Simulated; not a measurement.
**Si2H2Cl2F2: molecular dynamics**

System: Si2H2Cl2F2, SMILES F[Si](F)(Cl)[SiH2]Cl.
Method: RKS PBE/def2-SVP.

The geometry comes from this level: PBE0-D4/def2-TZVP. Figures and captions count atoms from 1; the log counts them from 0 in places.

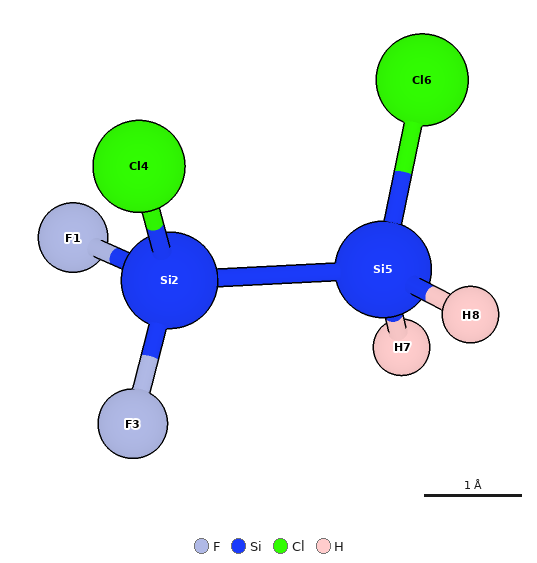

Figure 1. The input geometry (ball-and-stick view, seen at a tilt; atoms are numbered from 1 in the order of the input).

### Input
```yaml
crystal:
  periodic: [false, false, false]
  atoms:
    - {symbol: F, position_ang: [-1.037380, 0.544990, -1.926661]}
    - {symbol: Si, position_ang: [-0.568440, -0.516591, -0.850551]}
    - {symbol: F, position_ang: [0.219785, -1.645640, -1.635017]}
    - {symbol: Cl, position_ang: [-2.220435, -1.352063, -0.022866]}
    - {symbol: Si, position_ang: [0.802549, 0.468557, 0.764704]}
    - {symbol: Cl, position_ang: [-0.328609, 1.862805, 1.756995]}
    - {symbol: H, position_ang: [1.961465, 1.141349, 0.131729]}
    - {symbol: H, position_ang: [1.263164, -0.560508, 1.725968]}
basis:
  gaussian: {orbitals: def2-SVP}
hamiltonian: {xc: {name: PBE}}
md: {timestep: 1 fs, n_steps: 30, ensemble: nve, temperature: 700, initial_velocities: maxwell_boltzmann, seed: 28}
```

Hardware: 4 threads of Arm Neoverse V2, 23 GiB of memory available, shared host.

Launched with:
```bash
dft run in.yaml --threads 4 --pin off --events-out ev --progress --plain --max-ram 10444MiB
```

### Output
```
Functional definition: PBE
  name "PBE"
  cite "Perdew, Burke & Ernzerhof, Phys. Rev. Lett. 77, 3865 (1996) doi:10.1103/PhysRevLett.77.3865"
  parent pbe
  parameter kappa = 0.804
  parameter beta = 0.06672455060314922
  exchange = pbe_x(kappa = kappa, mu = beta*pi^2/3)
  correlation = pbe_c(beta = beta)
1194 factors; their error is unknown
mean field evaluation 1: about -46228.9690 eV, gradient 4.3e1 eV
mean field evaluation 2: about -46220.0499 eV, gradient 8.8e1 eV
mean field evaluation 4: about -46231.9866 eV, gradient 1.9e0 eV
mean field evaluation 8: about -46231.9970 eV, gradient 6.8e-2 eV
mean field evaluation 16: about -46231.8955 eV, gradient 4.6e-5 eV
mean field -46231.89548143 eV, -1698.9908218383 hartree, gradient 4.6e-5 eV, S^2 0.000000; 0 other end points of the search recorded, 0 dependent functions left out
the calculation of the forces begins
reference -46231.89551388 eV, -1698.9908230307 hartree; 41, 41 occupied and 69, 69 virtual orbitals, 1194 factors
md step     0: t =     0.00 fs  T =   700.0 K  F+E_penalty+E_count = -46231.89548143 eV  E_kin = 0.542892 eV  conserved = -46231.35258944 eV  (26 SCF iters)
these checks for a lower state are left out or cut short: starts, cluster_reference, orbital_swaps, neighbouring_geometries, increment
1194 factors; their error is unknown
mean field -46231.88683735 eV, -1698.9905041742 hartree, gradient 9.1e-6 eV, S^2 0.000000; 0 other end points of the search recorded, 0 dependent functions left out
the calculation of the forces begins
reference -46231.88686968 eV, -1698.9905053625 hartree; 41, 41 occupied and 69, 69 virtual orbitals, 1194 factors
md step     1: t =     1.00 fs  T =   689.9 K  F+E_penalty+E_count = -46231.88683735 eV  E_kin = 0.535083 eV  conserved = -46231.35175464 eV  (29 SCF iters)
[... from here on the SCF iterations and repeated set-up lines of each step are left out, up to the last step ...]
md step     2: t =     2.00 fs  T =   674.3 K  F+E_penalty+E_count = -46231.87390195 eV  E_kin = 0.522997 eV  conserved = -46231.35090542 eV  (28 SCF iters)
md step     3: t =     3.00 fs  T =   668.2 K  F+E_penalty+E_count = -46231.86903922 eV  E_kin = 0.518206 eV  conserved = -46231.35083368 eV  (30 SCF iters)
md step     4: t =     4.00 fs  T =   672.6 K  F+E_penalty+E_count = -46231.87323684 eV  E_kin = 0.521644 eV  conserved = -46231.35159244 eV  (30 SCF iters)
md step     5: t =     5.00 fs  T =   674.2 K  F+E_penalty+E_count = -46231.87533822 eV  E_kin = 0.522915 eV  conserved = -46231.35242363 eV  (30 SCF iters)
md step     6: t =     6.00 fs  T =   657.8 K  F+E_penalty+E_count = -46231.86277708 eV  E_kin = 0.510137 eV  conserved = -46231.35264028 eV  (30 SCF iters)
md step     7: t =     7.00 fs  T =   618.4 K  F+E_penalty+E_count = -46231.83180714 eV  E_kin = 0.479615 eV  conserved = -46231.35219174 eV  (29 SCF iters)
md step     8: t =     8.00 fs  T =   563.9 K  F+E_penalty+E_count = -46231.78881946 eV  E_kin = 0.437374 eV  conserved = -46231.35144569 eV  (30 SCF iters)
md step     9: t =     9.00 fs  T =   508.4 K  F+E_penalty+E_count = -46231.74508408 eV  E_kin = 0.394286 eV  conserved = -46231.35079842 eV  (29 SCF iters)
md step    10: t =    10.00 fs  T =   464.3 K  F+E_penalty+E_count = -46231.71061899 eV  E_kin = 0.360130 eV  conserved = -46231.35048937 eV  (31 SCF iters)
md step    11: t =    11.00 fs  T =   437.9 K  F+E_penalty+E_count = -46231.69023772 eV  E_kin = 0.339637 eV  conserved = -46231.35060083 eV  (31 SCF iters)
md step    12: t =    12.00 fs  T =   426.9 K  F+E_penalty+E_count = -46231.68214421 eV  E_kin = 0.331062 eV  conserved = -46231.35108182 eV  (31 SCF iters)
md step    13: t =    13.00 fs  T =   421.7 K  F+E_penalty+E_count = -46231.67881956 eV  E_kin = 0.327079 eV  conserved = -46231.35174020 eV  (31 SCF iters)
md step    14: t =    14.00 fs  T =   410.1 K  F+E_penalty+E_count = -46231.67027023 eV  E_kin = 0.318044 eV  conserved = -46231.35222654 eV  (30 SCF iters)
md step    15: t =    15.00 fs  T =   383.5 K  F+E_penalty+E_count = -46231.64958994 eV  E_kin = 0.297452 eV  conserved = -46231.35213802 eV  (31 SCF iters)
md step    16: t =    16.00 fs  T =   345.0 K  F+E_penalty+E_count = -46231.61890556 eV  E_kin = 0.267556 eV  conserved = -46231.35134989 eV  (31 SCF iters)
md step    17: t =    17.00 fs  T =   309.8 K  F+E_penalty+E_count = -46231.59062719 eV  E_kin = 0.240248 eV  conserved = -46231.35037906 eV  (28 SCF iters)
md step    18: t =    18.00 fs  T =   295.5 K  F+E_penalty+E_count = -46231.57929090 eV  E_kin = 0.229161 eV  conserved = -46231.35012970 eV  (31 SCF iters)
md step    19: t =    19.00 fs  T =   306.3 K  F+E_penalty+E_count = -46231.58848096 eV  E_kin = 0.237572 eV  conserved = -46231.35090945 eV  (29 SCF iters)
md step    20: t =    20.00 fs  T =   328.2 K  F+E_penalty+E_count = -46231.60658682 eV  E_kin = 0.254577 eV  conserved = -46231.35200961 eV  (29 SCF iters)
md step    21: t =    21.00 fs  T =   340.9 K  F+E_penalty+E_count = -46231.61694015 eV  E_kin = 0.264395 eV  conserved = -46231.35254505 eV  (30 SCF iters)
md step    22: t =    22.00 fs  T =   333.4 K  F+E_penalty+E_count = -46231.61088799 eV  E_kin = 0.258601 eV  conserved = -46231.35228747 eV  (30 SCF iters)
md step    23: t =    23.00 fs  T =   309.7 K  F+E_penalty+E_count = -46231.59177864 eV  E_kin = 0.240196 eV  conserved = -46231.35158274 eV  (30 SCF iters)
md step    24: t =    24.00 fs  T =   282.7 K  F+E_penalty+E_count = -46231.57017850 eV  E_kin = 0.219289 eV  conserved = -46231.35088910 eV  (30 SCF iters)
md step    25: t =    25.00 fs  T =   266.1 K  F+E_penalty+E_count = -46231.55685981 eV  E_kin = 0.206351 eV  conserved = -46231.35050853 eV  (30 SCF iters)
md step    26: t =    26.00 fs  T =   267.3 K  F+E_penalty+E_count = -46231.55784142 eV  E_kin = 0.207279 eV  conserved = -46231.35056254 eV  (31 SCF iters)
md step    27: t =    27.00 fs  T =   285.3 K  F+E_penalty+E_count = -46231.57226932 eV  E_kin = 0.221236 eV  conserved = -46231.35103295 eV  (30 SCF iters)
md step    28: t =    28.00 fs  T =   310.7 K  F+E_penalty+E_count = -46231.59271331 eV  E_kin = 0.240945 eV  conserved = -46231.35176872 eV  (30 SCF iters)
md step    29: t =    29.00 fs  T =   329.2 K  F+E_penalty+E_count = -46231.60775894 eV  E_kin = 0.255298 eV  conserved = -46231.35246095 eV  (29 SCF iters)
these checks for a lower state are left out or cut short: starts, cluster_reference, orbital_swaps, neighbouring_geometries, increment
1194 factors; their error is unknown
mean field -46231.60708372 eV, -1698.9802234179 hartree, gradient 1.2e-5 eV, S^2 0.000000; 0 other end points of the search recorded, 0 dependent functions left out
the calculation of the forces begins
reference -46231.60711699 eV, -1698.9802246404 hartree; 41, 41 occupied and 69, 69 virtual orbitals, 1194 factors
1194 factors; their error is unknown
mean field evaluation 256: about -46231.7093 eV, gradient 1.3e-1 eV
mean field -46231.60708372 eV, -1698.9802234179 hartree, gradient 1.1e-5 eV, S^2 0.000000; 1 other end points of the search recorded, 0 dependent functions left out
the calculation of the forces begins
reference -46231.60711699 eV, -1698.9802246404 hartree; 41, 41 occupied and 69, 69 virtual orbitals, 1194 factors
md step    30: t =    30.00 fs  T =   328.0 K  F+E_penalty+E_count = -46231.60708372 eV  E_kin = 0.254408 eV  conserved = -46231.35267618 eV  (28 SCF iters)
```

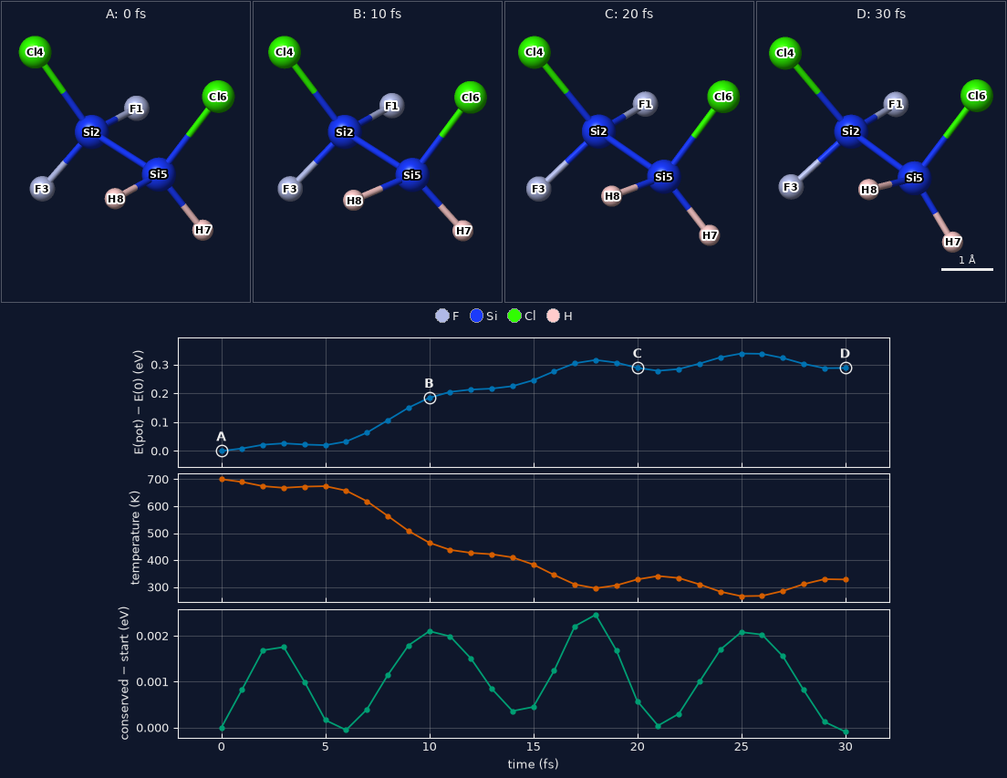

Figure 2. Frames of the molecular dynamics (ball-and-stick, seen at a tilt) above the curves, on which the letters mark them. The trajectory kept here has 31 frames over 30 fs. The temperature starts at 700 K, ranges from 266 to 700 K and averages 314 K over the second half. The potential energy ends 0.288 eV above its first value. The conserved quantity stays within 0.0025 eV. After an unweighted best fit of the last frame on the first, the root-mean-square displacement is 0.17 Å.

```
Total energy: -46231.60711699 eV, -1698.9802246404 hartree
Atom 0 at    -1.114353     0.645107    -2.053319 Å, force     0.248053    -0.359701     0.127270 eV/Å
Atom 1 at    -0.573895    -0.428828    -0.952262 Å, force    -0.087989    -1.510190     1.485466 eV/Å
Atom 2 at     0.166530    -1.771311    -1.579309 Å, force    -0.062419     1.072326    -0.265446 eV/Å
Atom 3 at    -2.219509    -1.454484    -0.019975 Å, force     0.707372     0.979719    -0.456742 eV/Å
Atom 4 at     0.890212     0.452597     0.852085 Å, force    -1.390355     0.204980    -0.183571 eV/Å
Atom 5 at    -0.327717     1.927516     1.790136 Å, force     0.519707    -0.317137    -0.410115 eV/Å
Atom 6 at     2.219309     0.958700     0.409366 Å, force     0.069649     0.215765    -0.172990 eV/Å
Atom 7 at     1.105336    -0.570576     1.917642 Å, force    -0.004019    -0.285763    -0.123873 eV/Å
Dipole moment:     0.428403     0.092358     0.053507 e Å
```

### Trajectory as extended XYZ (Å, eV, eV/Å), 12 of the 31 frames kept, from step=0 to step=30
```
8
Properties=species:S:1:pos:R:3:forces:R:3 step=0 time_fs=0.0 energy=-46231.89548 temperature=700.0
F    -1.0374    0.5450   -1.9267   -0.4915   1.1627  -1.1311
Si   -0.5684   -0.5166   -0.8506    0.1269   0.2489   1.5488
F     0.2198   -1.6456   -1.6350    0.8634  -1.1956  -0.8090
Cl   -2.2204   -1.3521   -0.0229   -0.5491  -0.2753   0.3037
Si    0.8025    0.4686    0.7647   -0.0413  -0.2494  -0.2763
Cl   -0.3286    1.8628    1.7570   -0.3463   0.4371   0.3089
H     1.9615    1.1413    0.1317    0.2976   0.1281  -0.1518
H     1.2632   -0.5605    1.7260    0.1403  -0.2564   0.2068
8
Properties=species:S:1:pos:R:3:forces:R:3 step=3 time_fs=3.0 energy=-46231.86904 temperature=668.2
F    -1.0518    0.5696   -1.9503   -0.1901   0.4019  -0.4877
Si   -0.5680   -0.5122   -0.8620   -0.0732   0.8676   1.1683
F     0.2134   -1.6656   -1.6255    0.7710  -1.0192  -0.7926
Cl   -2.2219   -1.3656   -0.0217   -0.3600  -0.1286   0.1940
Si    0.8109    0.4785    0.7905   -0.4633  -0.1488  -1.2610
Cl   -0.3218    1.8627    1.7526   -0.5736   0.6162   0.6121
H     1.9551    1.1879    0.2001    0.5066   0.1423  -0.2489
H     1.2280   -0.6123    1.6380    0.3827  -0.7314   0.8159
8
Properties=species:S:1:pos:R:3:forces:R:3 step=5 time_fs=5.0 energy=-46231.87534 temperature=674.2
F    -1.0619    0.5872   -1.9675    0.0205  -0.0990  -0.0464
Si   -0.5678   -0.5079   -0.8675   -0.1425   1.0566   0.7550
F     0.2112   -1.6816   -1.6212    0.5998  -0.7206  -0.6583
Cl   -2.2233   -1.3749   -0.0207   -0.2247  -0.0223   0.1212
Si    0.8157    0.4848    0.8057   -0.0113  -0.6360  -1.3620
Cl   -0.3180    1.8634    1.7505   -0.7064   0.7158   0.7804
H     1.9740    1.2257    0.2343    0.2516  -0.0926  -0.1079
H     1.2215   -0.6787    1.6149    0.2129  -0.2019   0.5180
8
Properties=species:S:1:pos:R:3:forces:R:3 step=8 time_fs=8.0 energy=-46231.78882 temperature=563.9
F    -1.0770    0.6130   -1.9932    0.2992  -0.7218   0.5242
Si   -0.5679   -0.4987   -0.8741   -0.1498   0.9758   0.1037
F     0.2100   -1.7080   -1.6171    0.2493  -0.0963  -0.3522
Cl   -2.2259   -1.3888   -0.0189   -0.0151   0.1479   0.0121
Si    0.8232    0.4924    0.8251    0.7717  -1.4884  -1.2789
Cl   -0.3138    1.8660    1.7490   -0.8434   0.8135   0.9419
H     2.0162    1.2723    0.2798   -0.2093  -0.4697   0.1027
H     1.2240   -0.7829    1.6119   -0.1026   0.8392  -0.0533
8
Properties=species:S:1:pos:R:3:forces:R:3 step=11 time_fs=11.0 energy=-46231.69024 temperature=437.9
F    -1.0907    0.6355   -2.0166    0.5025  -1.1455   0.9291
Si   -0.5685   -0.4866   -0.8803   -0.0921   0.6034  -0.4176
F     0.2099   -1.7348   -1.6146   -0.1100   0.5719  -0.0364
Cl   -2.2286   -1.4023   -0.0171    0.1869   0.3203  -0.0942
Si    0.8328    0.4955    0.8404    0.8184  -1.7075  -1.2864
Cl   -0.3117    1.8706    1.7497   -0.8654   0.8038   0.9664
H     2.0430    1.2806    0.3325   -0.2635  -0.5188   0.0778
H     1.2193   -0.8204    1.6077   -0.1769   1.0722  -0.1388
8
Properties=species:S:1:pos:R:3:forces:R:3 step=14 time_fs=14.0 energy=-46231.67027 temperature=410.1
F    -1.1021    0.6529   -2.0358    0.6263  -1.3786   1.1619
Si   -0.5693   -0.4726   -0.8877   -0.0272   0.1105  -0.7144
F     0.2093   -1.7591   -1.6123   -0.3958   1.1440   0.2037
Cl   -2.2308   -1.4150   -0.0156    0.3700   0.4869  -0.1939
Si    0.8449    0.4935    0.8518    0.0496  -1.1617  -1.4346
Cl   -0.3116    1.8771    1.7528   -0.7551   0.6740   0.8548
H     2.0503    1.2467    0.3905    0.1461  -0.2046  -0.1589
H     1.2010   -0.7718    1.5948   -0.0139   0.3295   0.2813
8
Properties=species:S:1:pos:R:3:forces:R:3 step=16 time_fs=16.0 energy=-46231.61891 temperature=345.0
F    -1.1082    0.6611   -2.0458    0.6709  -1.4407   1.2308
Si   -0.5699   -0.4630   -0.8939    0.0033  -0.2401  -0.7710
F     0.2080   -1.7725   -1.6103   -0.5281   1.4413   0.3060
Cl   -2.2318   -1.4229   -0.0148    0.4797   0.5936  -0.2560
Si    0.8531    0.4901    0.8570   -0.6210  -0.4357  -1.6480
Cl   -0.3126    1.8824    1.7561   -0.6191   0.5433   0.7196
H     2.0597    1.2123    0.4230    0.4532   0.0463  -0.3197
H     1.1871   -0.7194    1.5972    0.1612  -0.5080   0.7384
8
Properties=species:S:1:pos:R:3:forces:R:3 step=19 time_fs=19.0 energy=-46231.58848 temperature=306.3
F    -1.1147    0.6679   -2.0559    0.6886  -1.4104   1.2160
Si   -0.5708   -0.4494   -0.9050    0.0213  -0.7649  -0.6439
F     0.2040   -1.7870   -1.6061   -0.6348   1.7489   0.3721
Cl   -2.2322   -1.4334   -0.0141    0.6225   0.7444  -0.3417
Si    0.8638    0.4840    0.8604   -0.8436   0.0231  -1.5256
Cl   -0.3153    1.8914    1.7623   -0.3602   0.3299   0.4645
H     2.1057    1.1647    0.4486    0.3564   0.0932  -0.3273
H     1.1780   -0.6808    1.6554    0.1497  -0.7642   0.7858
8
Properties=species:S:1:pos:R:3:forces:R:3 step=22 time_fs=22.0 energy=-46231.61089 temperature=333.4
F    -1.1181    0.6682   -2.0606    0.6446  -1.2468   1.0616
Si   -0.5716   -0.4382   -0.9181    0.0107  -1.2295  -0.2873
F     0.1971   -1.7936   -1.6003   -0.6324   1.8738   0.3363
Cl   -2.2312   -1.4421   -0.0143    0.7265   0.8712  -0.4122
Si    0.8721    0.4777    0.8594   -0.2393  -0.5338  -0.6005
Cl   -0.3189    1.9012    1.7697   -0.0809   0.1207   0.1918
H     2.1787    1.1231    0.4475   -0.2702  -0.1367  -0.1248
H     1.1798   -0.6985    1.7739   -0.1590   0.2811  -0.1648
8
Properties=species:S:1:pos:R:3:forces:R:3 step=25 time_fs=25.0 energy=-46231.55686 temperature=266.1
F    -1.1186    0.6629   -2.0605    0.5347  -0.9691   0.7756
Si   -0.5724   -0.4307   -0.9320   -0.0097  -1.5431   0.2663
F     0.1874   -1.7917   -1.5929   -0.5189   1.7825   0.1968
Cl   -2.2284   -1.4487   -0.0155    0.7741   0.9560  -0.4575
Si    0.8796    0.4699    0.8565   -0.0791  -0.7296   0.0951
Cl   -0.3227    1.9113    1.7776    0.1824  -0.0759  -0.0653
H     2.2306    1.0710    0.4350   -0.6043  -0.1938  -0.0020
H     1.1692   -0.6964    1.8808   -0.2792   0.7731  -0.8091
8
Properties=species:S:1:pos:R:3:forces:R:3 step=27 time_fs=27.0 energy=-46231.57227 temperature=285.3
F    -1.1175    0.6569   -2.0584    0.4297  -0.7369   0.5290
Si   -0.5730   -0.4283   -0.9410   -0.0271  -1.6261   0.7254
F     0.1796   -1.7859   -1.5875   -0.3778   1.5849   0.0454
Cl   -2.2255   -1.4518   -0.0169    0.7696   0.9835  -0.4696
Si    0.8844    0.4634    0.8545   -0.4138  -0.5461   0.2309
Cl   -0.3250    1.9179    1.7828    0.3356  -0.1890  -0.2181
H     2.2382    1.0274    0.4260   -0.4888  -0.0801  -0.0223
H     1.1495   -0.6606    1.9169   -0.2273   0.6098  -0.8205
8
Properties=species:S:1:pos:R:3:forces:R:3 step=30 time_fs=30.0 energy=-46231.60708 temperature=328.0
F    -1.1144    0.6451   -2.0533    0.2481  -0.3597   0.1273
Si   -0.5739   -0.4288   -0.9523   -0.0880  -1.5102   1.4855
F     0.1665   -1.7713   -1.5793   -0.0624   1.0723  -0.2654
Cl   -2.2195   -1.4545   -0.0200    0.7074   0.9797  -0.4567
Si    0.8902    0.4526    0.8521   -1.3904   0.2050  -0.1836
Cl   -0.3277    1.9275    1.7901    0.5197  -0.3171  -0.4101
H     2.2193    0.9587    0.4094    0.0696   0.2158  -0.1730
H     1.1053   -0.5706    1.9176   -0.0040  -0.2858  -0.1239
```

### Summary

```csv
quantity,value
outcome,finished
mean temperature over the second half,314 K
trajectory,"30 steps, 30 fs"
ensemble,nve
temperature in the input,700 K
time step,1 fs
potential energy (last step),−46231.6071 eV
SCF solution under orbital rotations (last step),stable
largest force (length of the vector) (last step),2.120 eV/Å
dipole moment (last step),2.12 D
wall time,33 s (CPU time 2.1 min)
peak memory,0.15 GiB
```

So short a trajectory is not equilibrated.
